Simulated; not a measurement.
**B_i (6-fold void) (+2) in a 54-atom cell of BP (F-43m)**

One charge state (+2) of a self-interstitial in BP (F-43m), run in a cell of 54 host atoms with 1 B put in.

Main program and level: unnamed code; plane-wave PAW DFT, r2SCAN; relaxation and single points of a defect supercell at fixed charge in a uniform background.

## (1) The starting structure

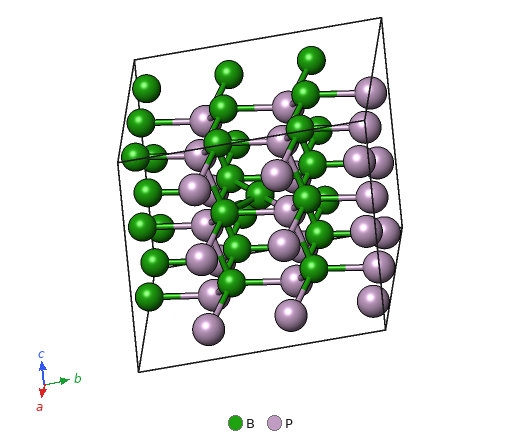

The cell as given, slightly off an axis (boron green, phosphorus pink). Bonds to atoms that aren't drawn are left out.

The cell holds 55 atoms: 28 B and 27 P. Cell: a = 9.623 Å, b = 9.623 Å, c = 9.623 Å, α = 60.0°, β = 60.0°, γ = 60.0°. It derives from BP (space group F-43m). Nearest the centre at fractional (0.792, 0.125, 0.292): B55 at 0.00 Å, P38 at 1.88 Å, B3 at 1.88 Å, B45 at 1.88 Å, P50 at 1.88 Å, P20 at 1.88 Å, B39 at 1.88 Å, P52 at 2.95 Å. The cell carries charge +2.

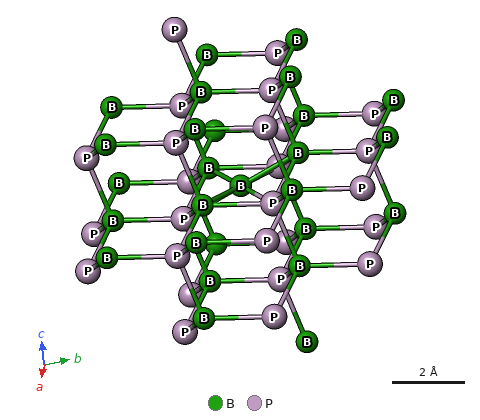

The atoms within 5 Å of the centre.

As a file:

```xyz
55
Lattice="0.0000 6.8046 6.8046 6.8046 0.0000 6.8046 6.8046 6.8046 0.0000" Properties=species:S:1:pos:R:3 pbc="T T T"
B     0.0000    0.0000    0.0000
P     3.4023    3.4023    3.4023
B     2.2682    2.2682    0.0000
P     5.6705    5.6705    3.4023
B     4.5364    4.5364    0.0000
P     7.9386    7.9386    3.4023
B     2.2682    0.0000    2.2682
P     5.6705    3.4023    5.6705
B     4.5364    2.2682    2.2682
P     7.9386    5.6705    5.6705
B     6.8046    4.5364    2.2682
P    10.2068    7.9386    5.6705
B     4.5364    0.0000    4.5364
P     7.9386    3.4023    7.9386
B     6.8046    2.2682    4.5364
P    10.2068    5.6705    7.9386
B     9.0727    4.5364    4.5364
P    12.4750    7.9386    7.9386
B     0.0000    2.2682    2.2682
P     3.4023    5.6705    5.6705
B     2.2682    4.5364    2.2682
P     5.6705    7.9386    5.6705
B     4.5364    6.8046    2.2682
P     7.9386   10.2068    5.6705
B     2.2682    2.2682    4.5364
P     5.6705    5.6705    7.9386
B     4.5364    4.5364    4.5364
P     7.9386    7.9386    7.9386
B     6.8046    6.8046    4.5364
P    10.2068   10.2068    7.9386
B     4.5364    2.2682    6.8046
P     7.9386    5.6705   10.2068
B     6.8046    4.5364    6.8046
P    10.2068    7.9386   10.2068
B     9.0727    6.8046    6.8046
P    12.4750   10.2068   10.2068
B     0.0000    4.5364    4.5364
P     3.4023    7.9386    7.9386
B     2.2682    6.8046    4.5364
P     5.6705   10.2068    7.9386
B     4.5364    9.0727    4.5364
P     7.9386   12.4750    7.9386
B     2.2682    4.5364    6.8046
P     5.6705    7.9386   10.2068
B     4.5364    6.8046    6.8046
P     7.9386   10.2068   10.2068
B     6.8046    9.0727    6.8046
P    10.2068   12.4750   10.2068
B     4.5364    4.5364    9.0727
P     7.9386    7.9386   12.4750
B     6.8046    6.8046    9.0727
P    10.2068   10.2068   12.4750
B     9.0727    9.0727    9.0727
P    12.4750   12.4750   12.4750
B     2.8352    7.3716    6.2375
```

The host's dielectric constants go in as inputs: 9.31 for the electrons alone, 9.42 with the ions, computed on the host (DFPT, PBEsol, on the r2SCAN cell), and a cell off the functional's own equilibrium shifts the ionic part.

The cell's shortest repeat is 9.6 Å.

The run is spin-polarised, with the moment locked to 1 μB.

## (2) Relaxation, r2SCAN

Each atom starts 0.05 Å or so off its site in a random direction: a symmetric start keeps its symmetry, and would miss off-centre moves and Jahn–Teller distortions. Forces are taken on a 2×2×2 shifted mesh. The cell holds 2 electrons fewer than the neutral one, with a uniform background that keeps it neutral on the whole. The electron count is odd, so at least one spin is unpaired; this run locks the moment at 1 μB.

qp2_M1.relax/input.yaml reads:

```yaml
crystal:
  lattice:
    - [0.0, 2.26818541, 2.26818541]
    - [2.26818541, 0.0, 2.26818541]
    - [2.26818541, 2.26818541, 0.0]
  atoms:
    - { symbol: B, position: [0.0, 0.0, 0.0] }
    - { symbol: P, position: [0.75, 0.75, 0.75] }
  supercell: [3, 3, 3]
  defects:
    - { interstitial: { symbol: B, position: [0.791667, 0.125, 0.291667] } }
total_charge: 2
basis:
  ecutwfc: 500
  xc_grid: 2
hamiltonian:
  xc: r2scan
  pseudopotentials: { kind: paw, paw: { folder: soft_1 } }
kpoints:
  mp_grid: { grid: [2, 2, 2], shift: [0.5, 0.5, 0.5] }
magnetization:
  spin_polarized: true
  initial_magnetization: 1
  spin_locking: { lock_magnetization: hard }
scf:
  occupations: { method: fixed }
  max_iter: 80
output:
  forces: true
  charged_corrections: { epsilon: 9.31, static_epsilon: 9.42 }
relax:
  f_tol: 0.02
  max_steps: 80
  random_displacement: { amplitude: 0.05, seed: 1398 }
checkpoint:
  write: "../qp2_M1.relax.run"
  compress: false
  write_wavefunctions: true
  write_every: 100000
```

Command:

```console
$ dft run input.yaml --threads 4 --pin off --max-ram 7536MiB --backend cpu --events-out ev --progress --plain --runs-dir out
```

Numbers of over 12 decimals in the logs are rounded to 6 here.

Output:

```text
[... repeated set-up lines and file paths are left out, and long positions are rounded to six places ...]
Warning: This run holds its total moment fixed (magnetization.spin_locking.lock_magnetization: hard) and mixes its density by anderson or broyden (scf.mixing.algorithm, typed or taken by auto). [...]
Engine: dft, x86_64-unknown-linux-gnu
Pseudopotentials: kind: paw
Pseudopotential: B, paw, valence charge 3, recommended cutoff 500 eV (meta_gga), soft_1/B.paw
Pseudopotential: P, paw, valence charge 5, recommended cutoff 500 eV (meta_gga), soft_1/P.paw
Functional definition: r2SCAN
  parameter k0 = 0.174
  parameter k1 = 0.065
  parameter a1 = 4.9479
  exchange = r2scan_x(k0 = k0, k1 = k1, a1 = a1)
  correlation = r2scan_c
Crystal: 55 atoms, lattice volume = 630.129 Å³
Basis set: ecut = 500 eV, 16049 PW (Γ), exchange–correlation on 144×144×144 points (8 copies of the dense FFT grid, shifted against one another)
Bands: 164, of which v1, the nominal top of the filled ones, is band 109 counted from 1 (108 counted from 0)
Symmetry: 1 space group operations
k-points: 4 of 8 (time reversal used)
Non-local potential: B, projectors of the file, l = 0: 2, l = 1: 2, l = 2: 1
Non-local potential: P, projectors of the file, l = 0: 2, l = 1: 2, l = 2: 1
PAW form: soft (Blöchl's): semilocal exchange-correlation on the pseudo side does not see the compensation charge
PAW frozen core: B, regenerated for the run's functional (the file was generated under x = pbe(κ = 0.804, μ = 0.219515), c = pbe(β = 0.066725))
PAW frozen core: P, regenerated for the run's functional (the file was generated under x = pbe(κ = 0.804, μ = 0.219515), c = pbe(β = 0.066725))
PAW one-centre angular grid: B, 302 points (default); XC on 223 of its mesh's 2233 points in the sphere
PAW one-centre angular grid: P, 302 points (default); XC on 160 Gauss nodes
Initial density: superposition of atomic densities (chi_scale 0.1, normalization cell)
Starting moments: Σ|m| = 1 μB on 55 of 55 sites
Initial wavefunctions: pseudopotential atomic-orbital guess
Functional: x = r2scan, c = r2scan; τ floored in thin density (d = 2e-4 eV/Å³)
SCF iter   1: F=—  HF=-24928.794437 eV  |F-HF|=—  |Δ(HF+E_count)|=         —  Δρ=4.28e-2 (↑4.28e-2 ↓4.24e-2)  dr2=4.97e1  dr2_τ=1.42e0  dr2_m=4.75e-2  M=1.000 μB ∫|m|=1.001 μB  β_m=1.20  ethr=3.10e-3  ⟨swp⟩=5.4  Hψ=4777  notcnv=0  defer=418
preconditioner: auto → Resta (q_TF=auto, 2.284 Å⁻¹)  ε∞=4.5  [insulator: Δε(μ)=0.151 eV  Ē_g=11.675 eV  n_scr=136 (ndim 8)  ℏωp=21.8 eV  f_vac=0.000  ε∞_Penn≈4.5]
spin=Collinear: Resta preconditioning applied to the charge; magnetization (m = ρ↑ − ρ↓) channel mixes plain (no charge-response kernel on spin).
SCF iter   2: F=—  HF=-24922.145244 eV  |F-HF|=—  |Δ(HF+E_count)|=    6.65e0  Δρ=2.97e-2 (↑2.96e-2 ↓2.97e-2)  dr2=2.29e1  dr2_τ=4.84e-2  dr2_m=8.33e-3  M=1.000 μB ∫|m|=1.104 μB  β_m=1.20  ethr=3.10e-3  ⟨swp⟩=2.5  Hψ=2214  notcnv=0  defer=422  κ⁻¹=1.0e0(r=1)
SCF iter   3: F=—  HF=-24918.683460 eV  |F-HF|=—  |Δ(HF+E_count)|=    3.46e0  Δρ=1.05e-2 (↑1.05e-2 ↓1.04e-2)  dr2=2.57e0  dr2_τ=1.07e-2  dr2_m=8.20e-3  M=1.000 μB ∫|m|=1.247 μB  β_m=1.20  ethr=3.10e-3  ⟨swp⟩=3.1  Hψ=1825  notcnv=0  defer=427  κ⁻¹=6.5e-2(r=2)
SCF iter   4: F=—  HF=-24918.635683 eV  |F-HF|=—  |Δ(HF+E_count)|=   4.78e-2  Δρ=5.12e-3 (↑5.12e-3 ↓5.09e-3)  dr2=6.98e-1  dr2_τ=1.99e-3  dr2_m=3.14e-4  M=1.000 μB ∫|m|=1.193 μB  β_m=1.20  ethr=1.19e-3  ⟨swp⟩=3.5  Hψ=1887  notcnv=0  defer=427  κ⁻¹=7.6e-3(r=3)
SCF iter   5: F=—  HF=-24918.600251 eV  |F-HF|=—  |Δ(HF+E_count)|=   3.54e-2  Δρ=1.12e-3 (↑1.12e-3 ↓1.06e-3)  dr2=2.16e-2  dr2_τ=4.71e-4  dr2_m=9.97e-4  M=1.000 μB ∫|m|=1.143 μB  β_m=1.20  ethr=3.21e-4  ⟨swp⟩=3.5  Hψ=1893  notcnv=0  defer=428  κ⁻¹=6.5e-4(r=4)
SCF iter   6: F=—  HF=-24918.611336 eV  |F-HF|=—  |Δ(HF+E_count)|=   1.11e-2  Δρ=7.37e-4 (↑7.37e-4 ↓7.27e-4)  dr2=7.33e-3  dr2_τ=1.93e-4  dr2_m=6.08e-5  M=1.000 μB ∫|m|=1.162 μB  β_m=1.20  ethr=9.97e-6  ⟨swp⟩=3.5  Hψ=1933  notcnv=0  defer=428  κ⁻¹=9.2e-5(r=5)
SCF iter   7: F=—  HF=-24918.614108 eV  |F-HF|=—  |Δ(HF+E_count)|=   2.77e-3  Δρ=3.53e-4 (↑3.46e-4 ↓3.53e-4)  dr2=1.46e-3  dr2_τ=4.67e-5  dr2_m=4.24e-5  M=1.000 μB ∫|m|=1.171 μB  β_m=1.20  ethr=3.38e-6  ⟨swp⟩=3.0  Hψ=2108  notcnv=0  defer=428  κ⁻¹=4.9e-5(r=6)
SCF iter   8: F=—  HF=-24918.615236 eV  |F-HF|=—  |Δ(HF+E_count)|=   1.13e-3  Δρ=1.25e-4 (↑1.03e-4 ↓1.25e-4)  dr2=2.39e-4  dr2_τ=2.63e-6  dr2_m=1.14e-5  M=1.000 μB ∫|m|=1.169 μB  β_m=1.20  ethr=6.74e-7  ⟨swp⟩=2.0  Hψ=1781  notcnv=0  defer=428  κ⁻¹=4.9e-6(r=7)
SCF iter   9: F=—  HF=-24918.615329 eV  |F-HF|=—  |Δ(HF+E_count)|=   9.22e-5  Δρ=6.04e-5 (↑5.51e-5 ↓6.04e-5)  dr2=5.95e-5  dr2_τ=4.33e-7  dr2_m=1.93e-6  M=1.000 μB ∫|m|=1.166 μB  β_m=1.20  ethr=1.10e-7  ⟨swp⟩=2.5  Hψ=1777  notcnv=0  defer=428  κ⁻¹=2.2e-6(r=8)
SCF iter  10: F=—  HF=-24918.615353 eV  |F-HF|=—  |Δ(HF+E_count)|=   2.47e-5  Δρ=1.28e-5 (↑1.27e-5 ↓1.28e-5)  dr2=2.91e-6  dr2_τ=1.15e-7  dr2_m=1.43e-7  M=1.000 μB ∫|m|=1.165 μB  β_m=1.20  ethr=4.61e-9  ⟨swp⟩=3.0  Hψ=4414  notcnv=0  κ⁻¹=1.7e-7(r=8)
SCF iter  11: F=-24918.615352 eV  HF=-24918.615353 eV  |F-HF|=8.13e-7  |Δ(HF+E_count)|=   5.67e-7  Δρ=7.19e-6 (↑6.52e-6 ↓7.19e-6)  dr2=8.56e-7  dr2_τ=5.42e-8  dr2_m=3.29e-8  M=1.000 μB ∫|m|=1.165 μB  ethr=1.34e-9  ⟨swp⟩=3.5  Hψ=3088  notcnv=0
SCF 1 converged in 11 iterations: F = -24918.615352 eV  dr2 = 8.56e-7
  greatest PAW one-centre occupation: 0.766 electrons in one spin orbital (limit 2), on the P atom at site 33 (counted from 0), in its partial waves of l = 0
relax step   1: F+E_penalty+E_count = -24918.61535192 eV  Δ(F+E_penalty+E_count) = +0.000e0 eV  max|allowed force component| = 3.900e0 eV/Å  Δτ_max = 0.0000 Å  (11 SCF iters, dr2 threshold 1.00e-5 eV, accepted)
[... the SCF cycles and remarks between the steps are left out from here to the last step ...]
relax step   2: F+E_penalty+E_count = -24920.37633071 eV  Δ(F+E_penalty+E_count) = -1.761e0 eV  max|allowed force component| = 1.772e0 eV/Å  Δτ_max = 0.0943 Å  (7 SCF iters, dr2 threshold 1.00e-4 eV, accepted)
relax step   3: F+E_penalty+E_count = -24920.80869541 eV  Δ(F+E_penalty+E_count) = -4.324e-1 eV  max|allowed force component| = 2.337e-1 eV/Å  Δτ_max = 0.2000 Å  (8 SCF iters, dr2 threshold 1.00e-4 eV, accepted)
relax step   4: F+E_penalty+E_count = -24920.81327145 eV  Δ(F+E_penalty+E_count) = -4.576e-3 eV  max|allowed force component| = 2.135e-1 eV/Å  Δτ_max = 0.0835 Å  (9 SCF iters, dr2 threshold 3.41e-6 eV, accepted)
relax step   5: F+E_penalty+E_count = -24920.82957355 eV  Δ(F+E_penalty+E_count) = -1.630e-2 eV  max|allowed force component| = 1.334e-2 eV/Å  Δτ_max = 0.0446 Å  (9 SCF iters, dr2 threshold 2.85e-6 eV, accepted)
iter 1 solved again at ethr=2.08e-11 eV; its pass at ethr=3.10e-3 eV (dr2=4.52e-8 eV) is discarded
SCF iter   1: F=—  HF=-24920.829574 eV  |F-HF|=—  |Δ(HF+E_count)|=         —  Δρ=1.63e-6 (↑1.63e-6 ↓1.59e-6)  dr2=4.52e-8  dr2_τ=4.34e-10  dr2_m=1.57e-9  M=1.000 μB ∫|m|=1.179 μB  β_m=1.20  ethr=2.08e-11  ⟨swp⟩=1.0  Hψ=3088  notcnv=0  defer=428
SCF iter   2: F=-24920.829574 eV  HF=-24920.829574 eV  |F-HF|=1.43e-8  |Δ(HF+E_count)|=   1.80e-8  Δρ=1.21e-6 (↑1.21e-6 ↓1.16e-6)  dr2=2.55e-8  dr2_τ=1.71e-10  dr2_m=1.70e-10  M=1.000 μB ∫|m|=1.179 μB  ethr=2.08e-11  ⟨swp⟩=1.9  Hψ=3135  notcnv=0
SCF 6 converged in 2 iterations: F = -24920.829574 eV  dr2 = 2.55e-8
relax step   6: F+E_penalty+E_count = -24920.82957355 eV  Δ(F+E_penalty+E_count) = -7.894e-9 eV  max|allowed force component| = 1.335e-2 eV/Å  Δτ_max = 0.0000 Å  (2 SCF iters, accepted)
NSCF: frozen V_eff on 4 k-points
the band table was solved once a step of the walk had ended and its energy, with any forces and stress, was formed, with the checks that follow a solve (8198 applications of the Hamiltonian). They found nothing against the state; [...]
iter 1 solved again at ethr=1.17e-11 eV; its pass at ethr=3.10e-3 eV (dr2=2.55e-8 eV) is discarded
SCF iter   1: F=—  HF=-24920.829574 eV  |F-HF|=—  |Δ(HF+E_count)|=         —  Δρ=1.21e-6 (↑1.21e-6 ↓1.16e-6)  dr2=2.55e-8  dr2_τ=1.71e-10  dr2_m=1.72e-10  M=1.000 μB ∫|m|=1.179 μB  β_m=1.20  ethr=1.17e-11  ⟨swp⟩=1.0  Hψ=3656  notcnv=0
SCF iter   2: F=-24920.829574 eV  HF=-24920.829574 eV  |F-HF|=9.14e-9  |Δ(HF+E_count)|=   7.62e-9  Δρ=9.22e-7 (↑9.22e-7 ↓8.93e-7)  dr2=1.50e-8  dr2_τ=9.67e-11  dr2_m=3.18e-11  M=1.000 μB ∫|m|=1.179 μB  ethr=1.17e-11  ⟨swp⟩=2.6  Hψ=2283  notcnv=0
SCF 7 converged in 2 iterations: F = -24920.829574 eV  dr2 = 1.50e-8
NSCF: frozen V_eff on 4 k-points
the band table was solved once a step of the walk had ended and its energy, with any forces and stress, was formed, with the checks that follow a solve (4909 applications of the Hamiltonian). They found nothing against the state; [...]
SCF converged after 2 iterations
Stability not checked: this state was not tested for a lower state beside it, because the mixer in use, unlike msr1, does not test its closes by its own steps (another_mixer; see scf.mixing.algorithm and scf.lower_state_search)
Magnetization: 1.0000 μB (109.0000 up, 108.0000 down)
Absolute magnetization: 1.1822 μB (∫|ρ↑−ρ↓|, with the PAW one-centre terms)
Spin contamination: 0.0106 ħ² per cell (⟨S²⟩ above its minimum at these occupations)
Per-site moments (μB) at R_I (Å): [(0.010014, 0.798174), (-0.000672833, 0.806759), (0.00153619, 0.761994), [... 52 left out ...]
Free energy (F): -24920.829574 eV
Harris-Foulkes:  -24920.829574 eV  (|F-HF|=9.14e-9)
Internal energy: -24920.829574 eV  (E = F + TS)
E sigma→0 (E₀):  -24920.829574 eV
Fermi energy:    9.237345 (↑ 9.237345, ↓ 9.129580) eV
--- Per-component energies (eV) ---
  E_band       = 529.116562
  E_kinetic    = 3281.194800
  E_local      = -1642.666236  (includes V_loc(G=0)·N_el)
  E_nonlocal   = 1050.721131
  E_hartree    = 470.228030
  E_xc         = -2753.192701
  E_vxc        = -2957.496686  (∫ρ·V_xc dr)
  E_paw        = -17509.824875  (= ΣΔE_a)
  E_vpaw       = -277.252334  (= ΣTr[D̂ρ^β])
  E_aug_tail   = 0.000008  (compensation charges beyond the density's cutoff)
  E_vtau       = 134.159745  (kinetic-family band-sum trace: ∫τ·v_τ [+ j·A + Jᵃ·Aᵃ] dr)
  E_ewald      = -7814.320609
  E_core_change = -2.969123  (= ΣΔE_core)
  E_smearing   = -0.000000  (= −TS)
  E_closure    = 0.000000  (closes the sum)
  E_deformation_potential = 32.924295  (in the stress; not in F)
  Σ components = -24920.829574   (vs F -24920.829574, Δ=0.00e0)
--- Forces (eV/Å), atoms counted from 1 ---
  atom   1  B     -0.00242772    -0.00390372     0.00436156
  atom   2  P     -0.00796217     0.00318311     0.00066951
  atom   3  B      0.00752078     0.00997408    -0.00920996
  [... 16 atoms left out ...]
  atom  20  P     -0.00166250    -0.01287183    -0.00449956
  [... 1 atom left out ...]
  atom  22  P      0.00075409     0.00898316    -0.01012474
  [... 15 atoms left out ...]
  atom  38  P     -0.00068620    -0.00688740     0.01205542
  atom  39  B     -0.00168504     0.00605223    -0.00400120
  [... 1 atom left out ...]
  atom  41  B      0.01085611     0.00738065    -0.00785717
  [... 3 atoms left out ...]
  atom  45  B      0.01326419     0.00329203    -0.00831524
  [... 4 atoms left out ...]
  atom  50  P     -0.01043038     0.00144432    -0.00949720
  [... 1 atom left out ...]
  atom  52  P      0.00239464     0.00300743    -0.00701649
  [... 2 atoms left out ...]
  atom  55  B      0.00017403     0.00118212     0.00686855
  max |Σ_I F_I| component: 2.86e-3 eV/Å
--- Charged-cell corrections in eV (Makov–Payne, q = +2.000 e, ε = 9.420) ---
  F (periodic)     = -24920.829574  (uncorrected; the corrections below are reported, never added to it)
  E_corr1          = +1.029977  (monopole, q²α_M/2εL)
  F Makov-Payne    = -24919.799597  (F + E_corr1; no measured alignment; for a localised charge, not one spread in a band: unchecked)
  no potential alignment in this run, which stands beside a crystal: run the host's input off dft write-host-input, and read the two finished runs by dft place-levels (neither reads a slab, a wire or a sheet, whose cell leaves a vacuum)
--- Band table (eV; the first three rows and the last of 8) ---
  k-point 0 ↑: bands = ["-7.3982", "-6.2417", "-5.5962", "-5.3941", [... 156 left out ...] "15.5878", "15.7342", "16.2677", "16.5201"]
  k-point 1 ↑: bands = ["-7.3064", "-6.2157", "-5.9514", "-5.6018", [... 156 left out ...] "15.7574", "15.7957", "15.8806", "15.9072"]
  [... further k-points left out ...]
--- Relaxed structure (6 steps of the walk, 6 accepted, 0 SCFs on fresh bases) ---
  F+E_penalty+E_count = -24920.82957355 eV   max|allowed force component| = 1.335e-2 eV/Å
  atoms:
    - { symbol: B, position: [0.002786, 0.001684, -0.006692] }
    - { symbol: P, position: [0.250695, 0.250047, 0.249185] }
    - { symbol: B, position: [-0.004080, -0.000441, 0.339446] }
    [... 16 atoms left out ...]
    - { symbol: P, position: [0.578445, 0.258055, 0.239523] }
    [... 1 atom left out ...]
    - { symbol: P, position: [0.581278, 0.248645, 0.589458] }
    [... 15 atoms left out ...]
    - { symbol: P, position: [0.924665, 0.258336, 0.239385] }
    - { symbol: B, position: [0.665619, -0.000448, 0.339335] }
    [... 1 atom left out ...]
    - { symbol: B, position: [0.665034, -0.001174, 0.671676] }
    [... 3 atoms left out ...]
    - { symbol: B, position: [0.665832, 0.329611, 0.339455] }
    [... 4 atoms left out ...]
    - { symbol: P, position: [0.924255, 0.912327, 0.239452] }
    [... 1 atom left out ...]
    - { symbol: P, position: [0.914824, 0.915082, 0.589468] }
    [... 2 atoms left out ...]
    - { symbol: B, position: [0.785560, 0.119330, 0.310584] }
```

Elapsed: 6.7 min, on 4 threads of Intel Xeon Platinum 8259CL at 2.50GHz (Skylake/Cascade Lake), shared host; peak memory 3.6 GiB.

Step by step:

```
step  energy less that of the first step (eV)  largest force component (eV/Å)
   1                                   0.0000                          3.9005
   2                                  -1.7610                          1.7715
   3                                  -2.1933                          0.2337
   4                                  -2.1979                          0.2135
   5                                  -2.2142                          0.0133
   6                                  -2.2142                          0.0133
```

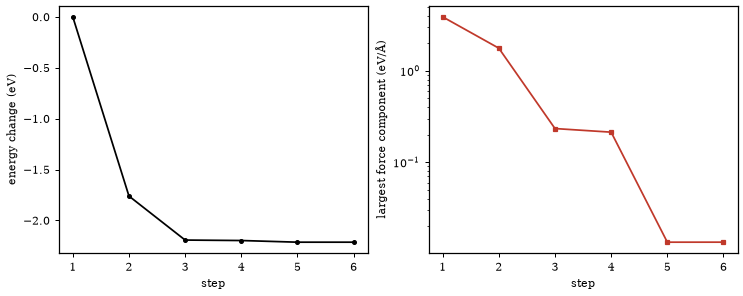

Energy and largest force along the relaxation.

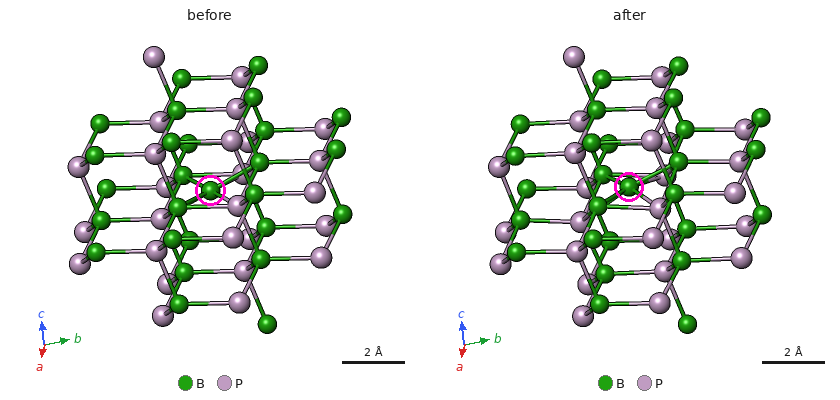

Before and after: the atoms that start within 5 Å of the centre. B55, which moves most, is ringed if it is among them.

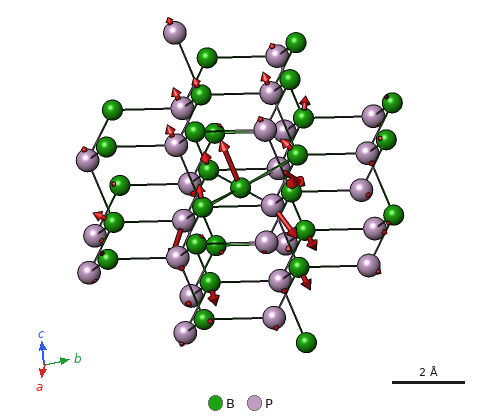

Displacements in the relaxation from the typed sites near the centre, exaggerated, the mean shift taken out; the longest in the cell stands for 0.15 Å.

The atoms that moved most (Å, from the sites as typed, ahead of the random displacement, the mean shift of all atoms taken out):

```
atom      dx      dy      dz  length
 B55   0.085   0.086  -0.083   0.146
 P38  -0.020  -0.019   0.109   0.112
 P50  -0.106  -0.022   0.020   0.110
 P20  -0.021  -0.106   0.019   0.110
  B7  -0.028  -0.028   0.040   0.056
  B1  -0.039  -0.028   0.028   0.056
 B43  -0.028  -0.038   0.028   0.055
  B9   0.036   0.035   0.008   0.051
```

The largest force component ends at 0.0133 eV/Å, within the tolerance of 0.02 eV/Å. The energy fell by 2.21 eV, counted from the randomly displaced start.

Neighbours of B55 at the end:

```
atom  distance (Å)
 B45         1.847
  B3         1.847
 B39         1.852
 P38         2.002
 P50         2.002
 P20         2.003
 B41         2.837
 P52         2.869
 P22         2.869
 P34         2.871
```

(Part 1 of 2 ends here.)

[Logs are printed without paths, hosts, clocks, repeated set-up lines and the standing remarks that a program may print on its own settings, such as how far it seeks lower states.]

[Hosts, paths, dates, database ids (printed as entryN), source tags and the programs' standing remarks are cut or masked in the printed files.]

[A defect's name tells the site on which it was built; relaxed atoms can leave that site.]

[For some hosts the program warned that the k-mesh of the response run may be too coarse for force constants and the static dielectric constant; such warnings are not shown here.]
